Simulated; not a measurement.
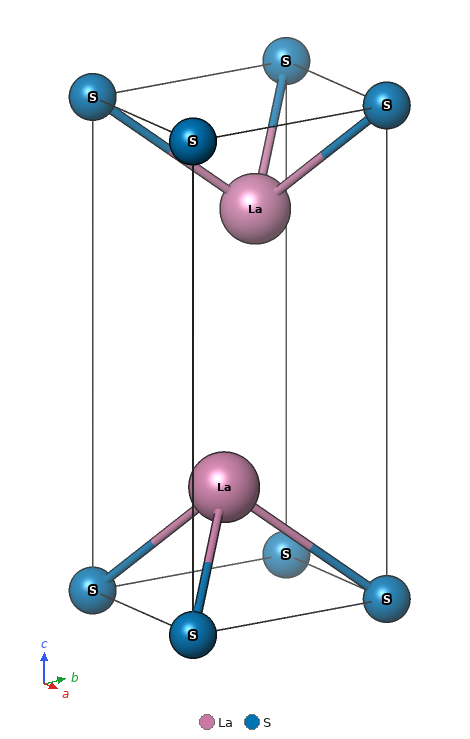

The image is a ball-and-stick drawing of a crystal, viewed slightly off an axis. One conventional unit cell is framed, with atoms on its boundary repeated. Cell: a = 4.08 Å, b = 4.08 Å, c = 6.82 Å, α = 90.00°, β = 90.00°, γ = 120.00°.

Origin of the cell: a structure type filled with these elements by a generator (whether the compound takes this form wasn't checked). Earlier steps of the study may have refined or changed the cell and positions. A calculation with the program used it as input.

Question: Describe the arrangement of the atoms.

Answer: It has the composition La$_{2}$S. The symmetry is that of P-3m1 (No. 164), on a primitive hexagonal lattice. The cell holds 3 atoms (2 La, 1 S), Z = 1. The neighbours of La are three S in a trigonal pyramidal arrangement at about 2.9 Å. S is surrounded by six La in an octahedral arrangement at about 2.9 Å. The bonds build La2S layers parallel to (001).

Run with an electronic-structure code, DFT PBE, scalar-relativistic, plane waves, PAW and these settings: a kinetic-energy cutoff of 420 eV, k-point mesh 12×12×8, Gaussian smearing of 0.1 eV, no spin polarisation.

Question: How large a gap does the method give, if there is one?

Answer: A metal: bands cross the Fermi level.

Question: How charged are the atoms, by the Bader scheme?

Answer: La +0.78 e; S -1.56 e.

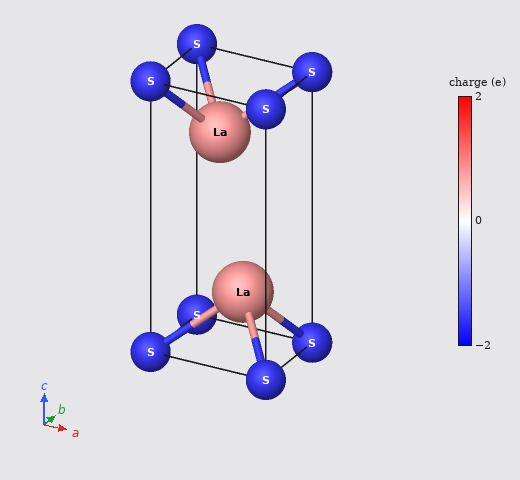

The atoms coloured by those charges. The run's cell of 3 atoms is drawn.

Question: Does the calculation find this structure at rest?

Answer: Yes. All forces vanish to within 0.01 eV/Å. The pressure is 0.0 GPa, close to zero.

Run time: the PBE single point behind this (3 atoms in its input) took 56 s of wall time on one thread of Arm Neoverse V1, with a peak memory of 0.58 GiB. The command was `dft run input.yaml --threads 1 --pin off --max-ram 2560MiB --backend cpu --events-out ev --progress --plain --runs-dir out`. The host was shared, so the time is rough. The program was a development build.
